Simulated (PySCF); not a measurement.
# CF3CH2CF3: NMR shifts

Aim: predict the NMR shifts of CF3CH2CF3 (`FC(F)(F)CC(F)(F)F`).

Computed with PySCF 2.14.0, with density-fitted response routines of our own, on a single molecule in the gas phase. Atoms count from 0, in the outputs and in this text.

**Measured values to compare with.**

From G. Saielli, R. Bini, A. Bagno, Computational 19F NMR. 2. Organic compounds, RSC Adv. 2014, ESI (exp. from Berger-Braun-Kalinowski 1994 and Everett 1995): 19F shift of F0, F2, F3, F6, F7, F8 against CFCl3 (phase not stated) -63.6 ppm.

The runs below are set against these values where they give the same quantity.

**1. The molecule as given**

11 atoms, charge 0, multiplicity 1; geometry from: GFN2-xTB.

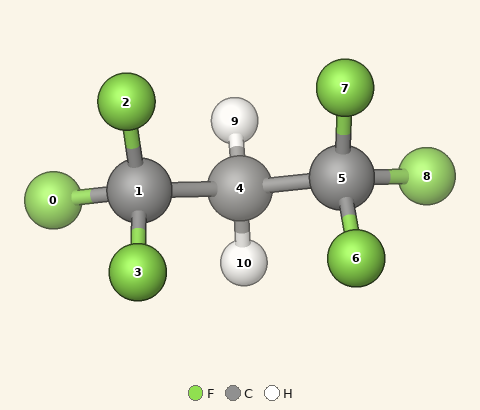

As it starts; fluorine green, carbon grey, hydrogen white, atoms numbered.

**2. NMR shieldings: PBE0/pcSseg-1**

Job settings and geometry (Å):

```
{"job": {"kind": "nmr", "xc": "PBE0", "basis": "pcSseg-1"}, "charge": 0, "multiplicity": 1}
F      2.305900    -0.049927    -0.741444
C      1.169280     0.476900    -0.266296
F      1.460920     1.024172     0.913605
F      0.826354     1.465613    -1.092043
C      0.099227    -0.606339    -0.165897
C     -1.232413    -0.085600     0.367304
F     -1.764945     0.856958    -0.410624
F     -1.132802     0.419333     1.596954
F     -2.121355    -1.086250     0.429264
H      0.460736    -1.389092     0.505945
H     -0.065479    -1.023095    -1.162731
```

Method: GIAO PBE0/pcSseg-1 NMR shielding, non-relativistic, gas phase.

Log:

```text
coarse grid: 11016 points
cycle   1  E = -713.5284964766  dE =  1.581e+00  |g| = 1.213e+00  |ddm| = 2.841e+00
cycle   2  E = -713.2692486939  dE =  2.592e-01  |g| = 1.834e+00  |ddm| = 1.412e+00
cycle   3  E = -713.7708300300  dE = -5.016e-01  |g| = 7.524e-02  |ddm| = 8.729e-01
cycle   4  E = -713.7715885095  dE = -7.585e-04  |g| = 4.349e-02  |ddm| = 7.358e-02
cycle   5  E = -713.7719702396  dE = -3.817e-04  |g| = 5.717e-03  |ddm| = 3.035e-02
cycle   6  E = -713.7719741011  dE = -3.861e-06  |g| = 2.444e-03  |ddm| = 3.540e-03
final grid: 113992 points
cycle   7  E = -713.8611046607  dE = -5.367e-05  |g| = 7.795e-03  |ddm| = 1.999e-02
cycle   8  E = -713.8610949661  dE =  9.695e-06  |g| = 1.138e-02  |ddm| = 1.069e-02
cycle   9  E = -713.8611155487  dE = -2.058e-05  |g| = 5.380e-04  |ddm| = 5.888e-03
cycle  10  E = -713.8611155992  dE = -5.059e-08  |g| = 1.901e-04  |ddm| = 4.927e-04
cycle  11  E = -713.8611156051  dE = -5.885e-09  |g| = 6.604e-05  |ddm| = 1.392e-04
cycle  12  E = -713.8611156057  dE = -6.144e-10  |g| = 1.585e-05  |ddm| = 4.144e-05
converged SCF energy = -713.8611156057

GIAO shielding tensors (ppm)
atom      isotropic    diamagn.    paramagn.     s11        s22        s33       span
  0 F      244.969     471.314    -226.345    160.167    235.183    339.557    179.390
  1 C       55.624     239.842    -184.218     52.778     56.932     57.162      4.385
  2 F      251.854     473.537    -221.683    169.630    256.711    329.221    159.591
  3 F      251.880     473.531    -221.650    169.656    256.740    329.246    159.590
  4 C      142.828     252.208    -109.381    127.667    138.213    162.603     34.936
  5 C       55.613     239.832    -184.219     52.755     56.965     57.118      4.363
  6 F      251.763     473.534    -221.771    169.517    256.564    329.208    159.691
  7 F      251.857     473.543    -221.686    169.637    256.735    329.199    159.561
  8 F      245.007     471.308    -226.302    160.185    235.236    339.598    179.413
  9 H       28.833      29.052      -0.219     25.121     28.635     32.742      7.621
 10 H       28.837      29.054      -0.217     25.127     28.643     32.742      7.615
```

Run time: 18 s. Hardware: 1 thread, shared host.

Shifts follow as δ = σ(reference) − σ, with reference shieldings (ppm) from runs at the same level and on the same kind of geometry: 1H TMS 31.72, 13C TMS 186.9, 19F CFCl3 170.9. The references are single molecules in the gas phase, so shifts against H2O, NH3, PH3, H3PO4 or CFCl3 are not on the usual liquid scales and can be off by tens of ppm. Atoms listed in one row are averaged.

| atoms | environment | σ (ppm) | δ (ppm) | δ scaled to CDCl3 | measured |
| --- | --- | --- | --- | --- | --- |
| C1, C5 | CF3 carbon | 55.6 | 131.3 | 126.2 | – |
| C4 | sp3 CH2 | 142.8 | 44.1 | 41.1 | – |
| H9, H10 | hydrogen on an sp3 CH2 | 28.84 | 2.88 | 2.82 | – |
| F0, F2, F3, F6, F7, F8 | fluorine of a CF3 group | 249.6 | -78.6 | – | -63.6 |

The scaled column applies a straight-line fit of computed shieldings to shifts measured in CDCl3, and one for carbons that bear F (root-mean-square error 0.16 ppm for H, 1.9 ppm for C).

Sources of the measured values: G. Saielli, R. Bini, A. Bagno, Computational 19F NMR. 2. Organic compounds, RSC Adv. 2014, ESI (exp. from Berger-Braun-Kalinowski 1994 and Everett 1995), against CFCl3.

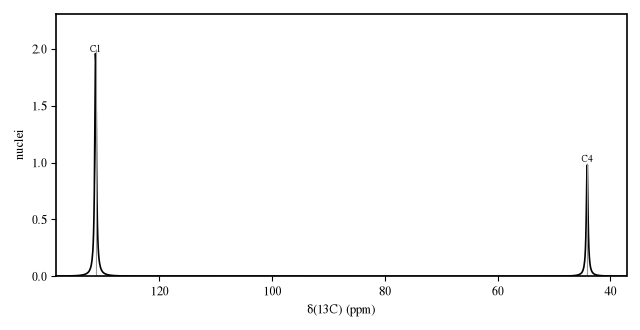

13C lines at the computed shifts, without couplings. Lines are broadened to a width of 0.35 ppm (Lorentzian).

The run also stored atomic charges by several schemes (e):

```csv
atoms,Mulliken,IAO,Hirshfeld,ESP fit
"F0, F2, F3, F6, F7, F8",-0.26,-0.28,-0.09,-0.19
"C1, C5",0.77,0.82,0.26,0.65
C4,-0.35,-0.36,-0.11,-0.62
```

IAO charges:

```
atom  value (e)
  F0      -0.28
  C1       0.82
  F2      -0.27
  F3      -0.27
  C4      -0.36
  C5       0.82
  F6      -0.27
  F7      -0.27
  F8      -0.28
  H9       0.19
 H10       0.19
```

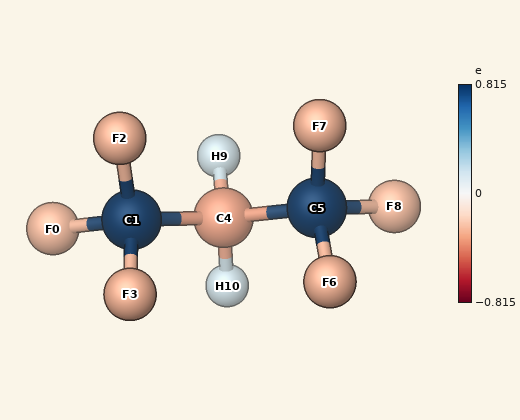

IAO charges, as colours on the atoms.

Mayer bond orders: F0–C1 1.00, C1–F2 1.02, C1–F3 1.02, C1–C4 1.00, C4–C5 1.00, C5–F6 1.02, C5–F7 1.02, C5–F8 1.00.

**3. Outcome**

```
                                                                 quantity                  value
  13C shifts against TMS (PBE0/pcSseg-1, means over atoms taken as alike)        131.3, 44.1 ppm
   1H shifts against TMS (PBE0/pcSseg-1, means over atoms taken as alike)               2.88 ppm
19F shifts against CFCl3 (PBE0/pcSseg-1, means over atoms taken as alike)              -78.6 ppm
                                 measured, and computed on the same scale  F0 δ -63.6, -78.6 ppm
```

**Reading.** At PBE0/pcSseg-1: The widest tensor belongs to F0, F2, F3, F6, F7, F8: span 166 ppm, with a paramagnetic part of -223 ppm. The one measured 19F shift is missed by -15.0 ppm (computed less measured, unscaled). Vibration, temperature and solvent are missing from the calculation, and it holds one conformer, so part of the miss against the measured shifts is not the functional's.
